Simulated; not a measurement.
# Dielectric function and optical constants of Mg

What colour and refractive index does Mg have at this level of theory?

Main program and level: unnamed code; DFT, PBE, plane-wave PAW, default files, scalar-relativistic, independent-particle optical response without local fields.

**1. The starting structure**

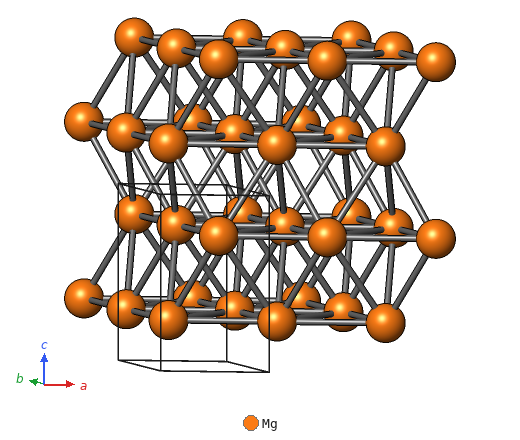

The starting structure, seen slightly off an axis (magnesium orange). 3×3×2 cells are drawn.

**2. Ground state and bands**

The self-consistent density comes first; it also tells whether there is a gap, which decides the occupations and the need for a Drude term.

This step: DFT, PBE, plane-wave PAW, default files, scalar-relativistic, ground state.

File input.yaml:

```yaml
crystal:
  lattice:
    - [3.2093, 0.0, 0.0]
    - [-1.60465, 2.7793353284, 0.0]
    - [0.0, 0.0, 5.2103]
  atoms:
    - { symbol: Mg, position: [0.6666666667, 0.3333333333, 0.75] }
    - { symbol: Mg, position: [0.3333333333, 0.6666666667, 0.25] }
kpoints:
  mp_grid: { grid: [8, 8, 5] }
  band_path:
    path:
      - [[0.0, 0.0, 0.0], [0.5, 0.0, 0.0], [0.33333333, 0.33333333, 0.0], [0.0, 0.0, 0.0], [0.0, 0.0, 0.5], [0.5, 0.0, 0.5], [0.33333333, 0.33333333, 0.5], [0.0, 0.0, 0.5]]
      - [[0.5, 0.0, 0.5], [0.5, 0.0, 0.0]]
      - [[0.33333333, 0.33333333, 0.0], [0.33333333, 0.33333333, 0.5]]
    npoints: 6
scf:
  occupations: { method: fermi_dirac, width: 0.05 }
  n_extra_bands: 6
hamiltonian:
  xc: pbe
  pseudopotentials: { kind: paw }
output:
  forces: true
  stress: true
  populations: true
  write_bands: true
  write_density: true
  write_potential: true
  elf: true
  volumetric_format: npy
```

Launch:

```bash
dft run input.yaml --threads 4 --pin off --max-ram 8192MiB --backend cpu --events-out ev --progress --plain --runs-dir out
```

Numbers of over 12 decimals in the logs are rounded to 6 here.

What it wrote:

```text
scf.n_extra_bands = 6 over 10 filled bands (N_el = 20.0): the run solves 16 bands
Engine: dft, x86_64-unknown-linux-gnu
Pseudopotentials: kind: paw
Pseudopotential: Mg, paw, valence charge 10, recommended cutoff 420 eV (normal), Mg.paw
Functional definition: PBE
  parameter kappa = 0.804
  parameter beta = 0.066725
  exchange = pbe_x(kappa = kappa, mu = beta*pi^2/3)
  correlation = pbe_c(beta = beta)
Crystal: 2 atoms, lattice volume = 46.474 Å³
Basis set: ecut = 420 eV, 941 PW (Γ), exchange–correlation on 48×48×72 points (8 copies of the dense FFT grid, shifted against one another)
Bands: 16, of which v1, the nominal top of the filled ones, is band 10 counted from 1 (9 counted from 0)
Symmetry: 24 space group operations
Space group: P63/mmc (ITA 194), of the structure as read, at distance tolerance 3.6e-5 Å
k-points: 30 of 320
Non-local potential: Mg, projectors of the file, l = 0: 3, l = 1: 2, l = 2: 1
PAW form: soft (Blöchl's): semilocal exchange-correlation on the pseudo side does not see the compensation charge
PAW one-centre angular grid: Mg, 110 points (default); XC on 64 Gauss nodes
Initial density: superposition of atomic densities (neutral atoms: chi_scale 0, normalization atom), corrected by the library's trained network
Initial wavefunctions: pseudopotential atomic-orbital guess
Functional: x = pbe(κ = 0.804, μ = 0.219515), c = pbe(β = 0.066725)
SCF iter   1: F=—  HF=-3847.634089 eV  |F-HF|=—  |Δ(HF+E_count)|=         —  Δρ=1.26e-3  dr2=1.00e-3  ethr=1.77e-3  ⟨swp⟩=5.6  Hψ=2446  notcnv=0  defer=9
preconditioner: auto → none  [insulator: Δε(μ)=0.289 eV  Ē_g=8.329 eV  σ=0.050 eV  W_gap=0.58  n_scr=8 (ndim 8)  ℏωp=10.9 eV  f_vac=0.000  D(μ)=0.62/eV (n_scr^D=2)  ε∞_Penn≈2.7]
SCF iter   2: F=—  HF=-3847.633647 eV  |F-HF|=—  |Δ(HF+E_count)|=   4.41e-4  Δρ=5.80e-4  dr2=1.93e-4  ethr=5.02e-6  ⟨swp⟩=2.8  Hψ=943  notcnv=0  defer=14
SCF iter   3: F=—  HF=-3847.633640 eV  |F-HF|=—  |Δ(HF+E_count)|=   7.73e-6  Δρ=1.29e-4  dr2=3.69e-6  ethr=9.67e-7  ⟨swp⟩=1.3  Hψ=499  notcnv=0  defer=14
SCF iter   4: F=—  HF=-3847.633660 eV  |F-HF|=—  |Δ(HF+E_count)|=   2.05e-5  Δρ=3.33e-5  dr2=1.89e-7  ethr=1.85e-8  ⟨swp⟩=2.0  Hψ=731  notcnv=0  defer=14
iter 5 did not close the SCF: its close was put off for the readings that it lacked (scf_convergence_deferred on its scf_iter line)
SCF iter   5: F=-3847.633660 eV  HF=-3847.633660 eV  |F-HF|=3.00e-9  |Δ(HF+E_count)|=   1.49e-7  Δρ=3.40e-6  dr2=2.40e-9  ethr=9.46e-10  ⟨swp⟩=2.0  Hψ=750  notcnv=0  defer=14
SCF iter   6: F=-3847.633660 eV  HF=-3847.633660 eV  |F-HF|=9.50e-10  |Δ(HF+E_count)|=   1.03e-9  Δρ=1.69e-6  dr2=4.88e-10  ethr=1.20e-11  ⟨swp⟩=6.7  Hψ=2431  notcnv=0
SCF 1 converged in 6 iterations: F = -3847.633660 eV  dr2 = 4.88e-10
  greatest PAW one-centre occupation: 1.000 electrons in one spin orbital (limit 2), on the Mg atom at site 1 (counted from 0), in its partial waves of l = 0
NSCF: frozen V_eff on 57 k-points
SCF converged after 6 iterations
Free energy (F): -3847.633660 eV
Harris-Foulkes:  -3847.633660 eV  (|F-HF|=9.50e-10)
Internal energy: -3847.628704 eV  (E = F + TS)
E sigma→0 (E₀):  -3847.631182 eV
Entropy (-TS):   -0.004956 eV (-2.478 meV/atom)
Fermi energy:    5.556125 eV
--- Per-component energies (eV) ---
  E_band       = -717.065788
  E_kinetic    = 149.473305
  E_local      = -3250.472139  (includes V_loc(G=0)·N_el)
  E_nonlocal   = 191.408572
  E_hartree    = 1161.200837
  E_xc         = -56.726101
  E_vxc        = -73.173496  (∫ρ·V_xc dr)
  E_paw        = -585.121347  (= ΣΔE_a)
  E_vpaw       = -56.704867  (= ΣTr[D̂ρ^β])
  E_aug_tail   = -0.000008  (compensation charges beyond the density's cutoff)
  E_ewald      = -1457.391822
  E_smearing   = -0.004956  (= −TS)
  E_closure    = -0.000000  (closes the sum)
  Σ components = -3847.633660   (vs F -3847.633660, Δ=0.00e0)
--- Forces (eV/Å), atoms counted from 1 ---
  atom   1  Mg     0.00000000    -0.00000000     0.00000000
  atom   2  Mg     0.00000000     0.00000000     0.00000000
  max |Σ_I F_I| component: 1.39e-17 eV/Å
--- Stress (GPa, compression-positive) ---
       -0.510994       0.000000       0.000000
        0.000000      -0.510994       0.000000
        0.000000       0.000000      -0.193532
  P = ⅓ Tr σ = -0.4052 GPa (-4.052 kbar)
--- Band table (eV; the first three rows and the last of 30) ---
  k-point 0: bands = [... 6 lower, -37.1974, -37.1974, -1.3272, 3.8930, 4.3124, 16.4113, 16.4113, 16.5082, ... 2 higher]
  k-point 1: bands = [... 6 lower, -37.1978, -37.1978, -1.1042, 2.1717, 6.4185, 15.2857, 16.5854, 16.5854, ... 2 higher]
  k-point 2: bands = [... 6 lower, -37.1990, -37.1990, -0.4389, 0.6587, 9.0840, 12.0850, 17.0245, 17.0245, ... 2 higher]
  k-point 29: bands = [... 6 lower, -37.2073, -37.2064, 5.0561, 5.0617, 6.1876, 6.2941, 7.7238, 8.6272, ... 2 higher]
--- Löwdin populations: 2 sites ---
  site symbol       q [e]
     0     Mg      9.4680
     1     Mg      9.4680
  spilling = 0.053202 (of n_electrons = 20.000000)
```

Elapsed: 0.54 s, on 4 threads of Intel Xeon Platinum 8488C (Sapphire Rapids), shared host; peak memory 0.42 GiB; 1.6 s of CPU time.

This step gave:

- free energy: -3847.6337 eV
- Fermi energy: 5.556 eV
- electrons: 20
- symmetry operations: 24
- pressure: -0.4052 GPa
- volume: 46.47 Å³
- gap on the path: 0 eV

There are states at the Fermi level within the smearing, so the occupations stay smeared and the carriers get a Drude term. The cell is left with a pressure of -0.4 GPa, as it stands unrelaxed at this level.

Electronic bands along the path, in eV, zero at the Fermi level; # counts the bands kept:

| point | #1 | #2 | #3 | #4 | #5 | #6 |
| --- | --- | --- | --- | --- | --- | --- |
| Γ | -6.88 | -1.66 | -1.24 | 10.86 | 10.86 | 10.95 |
| M | -2.12 | -2.12 | 2.64 | 3.01 | 3.24 | 3.65 |
| K | -0.60 | -0.59 | -0.59 | 4.10 | 4.10 | 4.29 |
| Γ | -6.88 | -1.66 | -1.24 | 10.86 | 10.86 | 10.95 |
| A | -5.50 | -5.50 | 4.99 | 4.99 | 11.60 | 11.60 |
| L | -1.09 | -1.09 | -0.45 | -0.45 | 7.98 | 7.98 |
| H | 0.20 | 0.20 | 0.68 | 0.68 | 1.51 | 1.51 |
| A | -5.50 | -5.50 | 4.99 | 4.99 | 11.60 | 11.60 |
| jump to L | -1.09 | -1.09 | -0.45 | -0.45 | 7.98 | 7.98 |
| M | -2.12 | -2.12 | 2.64 | 3.01 | 3.24 | 3.65 |
| jump to K | -0.60 | -0.59 | -0.59 | 4.10 | 4.10 | 4.29 |
| H | 0.20 | 0.20 | 0.68 | 0.68 | 1.51 | 1.51 |

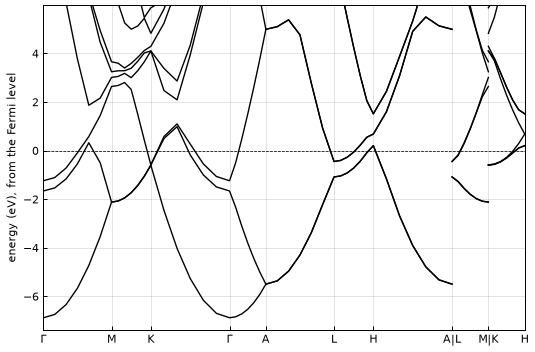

Electronic bands along the path.

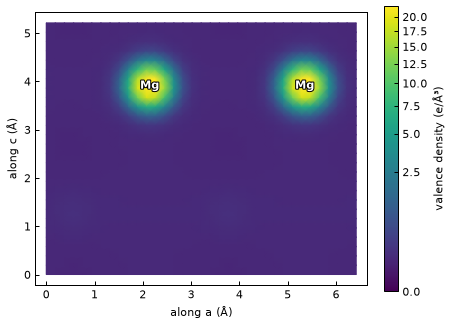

Valence density in the ac plane at fractional y = 0.333, with atoms of Mg within 0.2 Å of it. It is the smooth field of the valence electrons, not physical close to the nuclei. The colour scale is stretched toward low values.

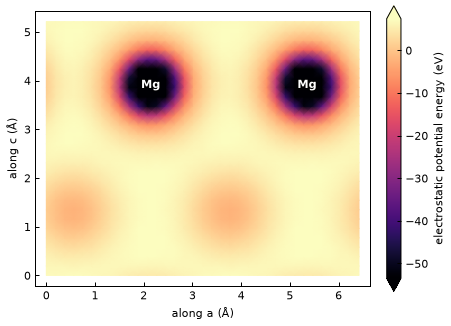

Electrostatic potential energy in the ac plane at fractional y = 0.333, with atoms of Mg within 0.2 Å of it. With pseudopotentials it is smooth inside the atoms' cores, unlike the true potential.

**3. Spectrum**

The spectrum is a sum over vertical transitions between filled and empty bands at the fixed density, so many empty bands are needed.

This step: DFT, PBE, plane-wave PAW, default files, scalar-relativistic, independent-particle optical response without local fields.

input.yaml, the sections that differ from step 2:

```yaml
kpoints:
  mp_grid: { grid: [11, 11, 6] }
scf:
  occupations: { method: fermi_dirac, width: 0.05 }
output:
  optics:
    e_range: [0, 20]
    de: 0.05
    sigma: 0.1
    drude_damping: 0.1
    nscf_kmesh: { grid: [12, 12, 7] }
    bands: { spectra_wanted_up_to: 20 }
# crystal, hamiltonian: as in step 2
```

What it wrote:

```text
[...]
Crystal: 2 atoms, lattice volume = 46.474 Å³
Basis set: ecut = 420 eV, 941 PW (Γ)
Bands: 14, of which v1, the nominal top of the filled ones, is band 10 counted from 1 (9 counted from 0)
Symmetry: 24 space group operations
[...]
k-points: 64 of 726
[...]
SCF iter   1: F=—  HF=-3847.624686 eV  |F-HF|=—  |Δ(HF+E_count)|=         —  Δρ=1.14e-3  dr2=7.77e-4  ethr=1.77e-3  ⟨swp⟩=5.6  Hψ=4623  notcnv=0
[...]
SCF iter   8: F=-3847.624229 eV  HF=-3847.624229 eV  |F-HF|=4.55e-13  |Δ(HF+E_count)|=  1.55e-11  Δρ=1.25e-8  dr2=3.51e-14  ethr=1.00e-12  ⟨swp⟩=2.0  Hψ=1793  notcnv=0
SCF 1 converged in 8 iterations: F = -3847.624229 eV  dr2 = 3.51e-14
[...]
NSCF: frozen V_eff on 76 k-points
output.optics: what the bands over the 36 summed would add to eps1, eps2 and the energy-loss function is held between a lower and an upper bound (7 Lanczos steps). eps1, eps2 and their loss function (loss_summed_bands) are given on every row as the summed bands alone make them. Along an axis, on a row where the two bounds hold the loss function to about 1 % of the greater of itself and 0.5 % of |1/eps|, its cell (loss_completed) is given, with the completed eps1 and eps2 that it is formed of (a cell that is left empty reads nan in the table and null in the record). The two bounds hold it so along every axis on all 400 rows up to 20.000 eV. [rest of the remark cut]
SCF converged after 8 iterations
Free energy (F): -3847.624229 eV
[...]
Internal energy: -3847.621888 eV  (E = F + TS)
E sigma→0 (E₀):  -3847.623058 eV
Entropy (-TS):   -0.002341 eV (-1.170 meV/atom)
Fermi energy:    5.535213 eV
[...]
--- Band table (eV; the first three rows and the last of 64) ---
  k-point 0: bands = [... 6 lower, -37.2026, -37.2026, -1.3272, 3.8939, 4.3113, 16.4104, 16.4104, 16.5083]
  k-point 1: bands = [... 6 lower, -37.2029, -37.2029, -1.1723, 2.4623, 6.0102, 15.7971, 16.5322, 16.5322]
  k-point 2: bands = [... 6 lower, -37.2037, -37.2037, -0.7093, 1.1180, 8.1556, 13.1452, 16.8671, 16.8671]
  k-point 63: bands = [... 6 lower, -37.2106, -37.2106, 5.4318, 5.4318, 6.0743, 6.0743, 7.6953, 7.6953]
```

Run time: 39 s. Hardware: 4 threads; peak memory 1.1 GiB.

Numbers from this step:

```
centre of weight of the strongest loss peak in the window : 10.37 eV
Drude plasma energy, first axis                           : 7.574 eV
bands summed                                              : 36
spectra valid up to                                       : 29.50 eV
program's estimate of the k-sum error in Im epsilon       : 0.69 %
electrons in the f-sum                                    : 7.028
```

The Im ε has structure finer than the step of the table below, so its rows give means over 1 eV, whole bins alone (the curve runs from 0.3 to 20 eV). Peaks (eV: height): E ∥ x or y 0.7: 271; E ∥ z 0.7: 189.

Im ε against photon energy; means over each step:

| photon energy (eV) | E ∥ x or y | E ∥ z |
| --- | --- | --- |
| 1 | 89.4 | 74.9 |
| 2 | 5.93 | 4.79 |
| 3 | 1.43 | 1.27 |
| 4 | 0.545 | 0.499 |
| 5 | 0.260 | 0.241 |
| 6 | 0.157 | 0.139 |
| 7 | 0.109 | 0.0891 |
| 8 | 0.0777 | 0.0613 |
| 9 | 0.0572 | 0.0466 |
| 10 | 0.0453 | 0.0418 |
| 11 | 0.0347 | 0.0332 |
| 12 | 0.0274 | 0.0280 |
| 13 | 0.0235 | 0.0235 |
| 14 | 0.0194 | 0.0209 |

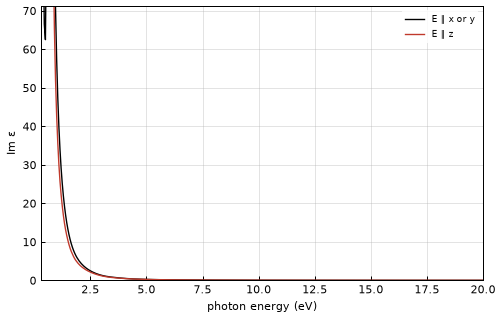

Im ε against photon energy. Below 1 eV the curve runs off the scale.

The Re ε by photon energy:

| photon energy (eV) | E ∥ x or y | E ∥ z |
| --- | --- | --- |
| 2 | -28.0 | -27.3 |
| 4 | -6.10 | -6.04 |
| 6 | -2.07 | -2.08 |
| 8 | -0.711 | -0.703 |
| 10 | -0.0775 | -0.0702 |
| 12 | 0.268 | 0.272 |
| 14 | 0.477 | 0.481 |
| 16 | 0.612 | 0.613 |
| 18 | 0.705 | 0.707 |
| 20 | 0.772 | 0.775 |

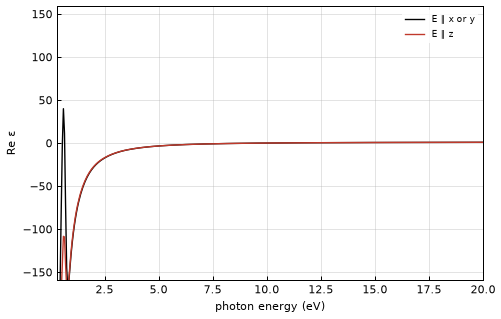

Re ε, plotted against photon energy. Below 1 eV the curve runs off the scale.

The refractive index n and extinction k by photon energy:

| photon energy (eV) | n, E ∥ x or y | k, E ∥ x or y | n, E ∥ z | k, E ∥ z |
| --- | --- | --- | --- | --- |
| 2 | 0.477 | 5.31 | 0.394 | 5.24 |
| 4 | 0.106 | 2.47 | 0.0987 | 2.46 |
| 6 | 0.0540 | 1.44 | 0.0475 | 1.44 |
| 8 | 0.0459 | 0.844 | 0.0362 | 0.839 |
| 10 | 0.0787 | 0.289 | 0.0789 | 0.277 |
| 12 | 0.518 | 0.0261 | 0.522 | 0.0269 |
| 14 | 0.691 | 0.0139 | 0.694 | 0.0149 |
| 16 | 0.782 | 0.0106 | 0.783 | 0.0103 |
| 18 | 0.840 | 0.00773 | 0.841 | 0.00748 |
| 20 | 0.879 | 0.00662 | 0.880 | 0.00822 |

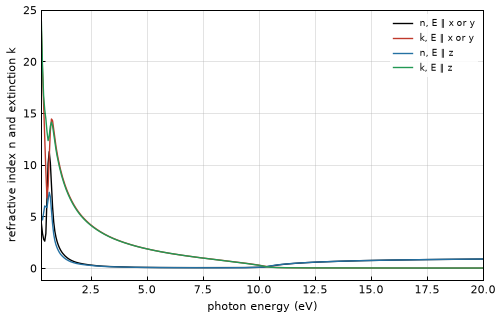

Refractive index n and extinction k against photon energy.

The loss function −Im 1/ε at q → 0 has structure finer than the step of the table below, so its rows give means over 2 eV, whole bins alone (the curve runs from 0.3 to 20 eV). Peaks (eV: height): E ∥ x or y 10.3: 24.2; E ∥ z 10.3: 26.5.

The loss function −Im 1/ε at q → 0 by energy loss; means over each step:

| energy loss (eV) | E ∥ x or y | E ∥ z |
| --- | --- | --- |
| 2 | 0.00632 | 0.00558 |
| 4 | 0.0143 | 0.0134 |
| 6 | 0.0388 | 0.0335 |
| 8 | 0.187 | 0.154 |
| 10 | 6.63 | 6.71 |
| 12 | 0.586 | 0.546 |
| 14 | 0.0927 | 0.0967 |
| 16 | 0.0449 | 0.0436 |
| 18 | 0.0265 | 0.0261 |

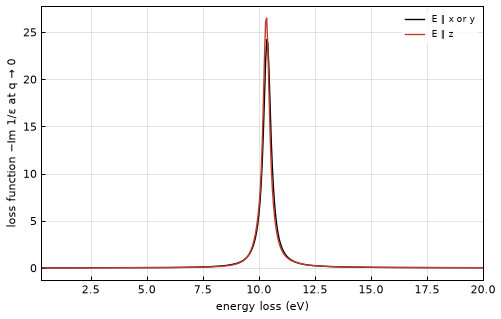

Loss function −Im 1/ε at q → 0, plotted against energy loss.

Reflectivity at normal incidence against photon energy; read off at these points:

| photon energy (eV) | E ∥ x or y (%) | E ∥ z (%) |
| --- | --- | --- |
| 2.0 | 93.7 | 94.6 |
| 4.0 | 94.2 | 94.6 |
| 4.4 | 94.4 | 94.6 |
| 6.0 | 93.2 | 94.0 |
| 8.0 | 89.8 | 91.9 |
| 10.0 | 74.8 | 74.6 |
| 12.0 | 10.1 | 9.89 |
| 14.0 | 3.36 | 3.27 |
| 16.0 | 1.50 | 1.48 |
| 18.0 | 0.759 | 0.751 |
| 20.0 | 0.418 | 0.407 |

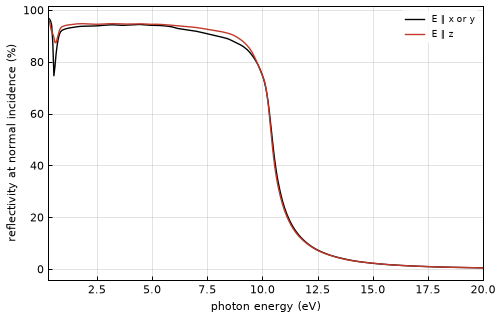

Reflectivity at normal incidence against photon energy.

Optical constants at common wavelengths, from n + ik = √ε:

| wavelength (nm) | n xy | k xy | R (%) xy | 1/α xy | n z | k z | R (%) z | 1/α z |
| --- | --- | --- | --- | --- | --- | --- | --- | --- |
| 1064 | 1.71 | 9.440 | 92.9 | 9.0 nm | 1.33 | 9.259 | 94.2 | 9.1 nm |
| 800 | 0.85 | 6.977 | 93.5 | 9.1 nm | 0.68 | 6.871 | 94.6 | 9.3 nm |
| 405 | 0.18 | 3.359 | 94.2 | 9.6 nm | 0.17 | 3.335 | 94.7 | 9.7 nm |
| 365 | 0.15 | 2.984 | 94.2 | 9.7 nm | 0.13 | 2.967 | 94.7 | 9.8 nm |
| 308 | 0.10 | 2.454 | 94.2 | 10.0 nm | 0.10 | 2.442 | 94.6 | 10 nm |
| 248 | 0.07 | 1.869 | 94.1 | 11 nm | 0.06 | 1.866 | 94.5 | 11 nm |
| 193 | 0.05 | 1.297 | 92.5 | 12 nm | 0.04 | 1.296 | 93.7 | 12 nm |

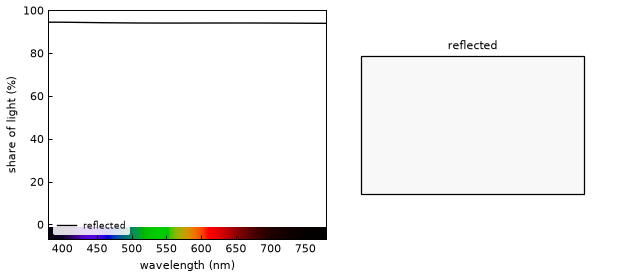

Light reflected across the visible range, with the colour that it makes of daylight (sRGB).

In reflection the computed colour is near white: x = 0.313, y = 0.329, luminous reflectivity 94 %.

**4. Summary of results**

```json
{
  "gap on the path": "0 eV",
  "Drude plasma energy, first axis": "7.57 eV",
  "centre of weight of the strongest loss peak in the window, first axis": "10.4 eV"
}
```

In words: At this level (PBE, independent particles) Mg is a metal with a Drude plasma energy of 7.6 eV along x, 7.6 eV along y and 8.2 eV along z; it reflects 94 % at 550 nm for E ∥ x. Along x the bare Drude plasma energy is 7.6 eV; Re ε first rises through zero at 0.55 eV, far lower, because interband transitions screen the carriers. Im ε is 94 there, so the loss peak at that energy is weak. The strongest loss structure up to 20 eV has its centre of weight at 10.4 eV; a free-electron gas of the 7.0 electrons in the f-sum would put its plasmon at 14.4 eV. In reflection the computed colour is near white: x = 0.313, y = 0.329, luminous reflectivity 94 %. In the base run ε includes the program's bounded estimate of what the bands above those summed add. The carriers' damping of 0.1 eV is typed, not computed; at 0.8 eV the carriers give 7 % of Im ε along the first axis; the rest comes from the sum over bands, which at low energy also holds close bands and the noise of the mesh. The Fermi-Dirac width of 0.05 eV acts as an electron temperature of 580 K in the carriers' term.

[Logs are printed without paths, hosts, clocks, repeated set-up lines and the standing remarks that a program may print on its own settings, such as how far it seeks lower states.]

[Hosts, paths, dates, database ids (printed as entryN), source tags and the programs' standing remarks are cut or masked in the printed files.]
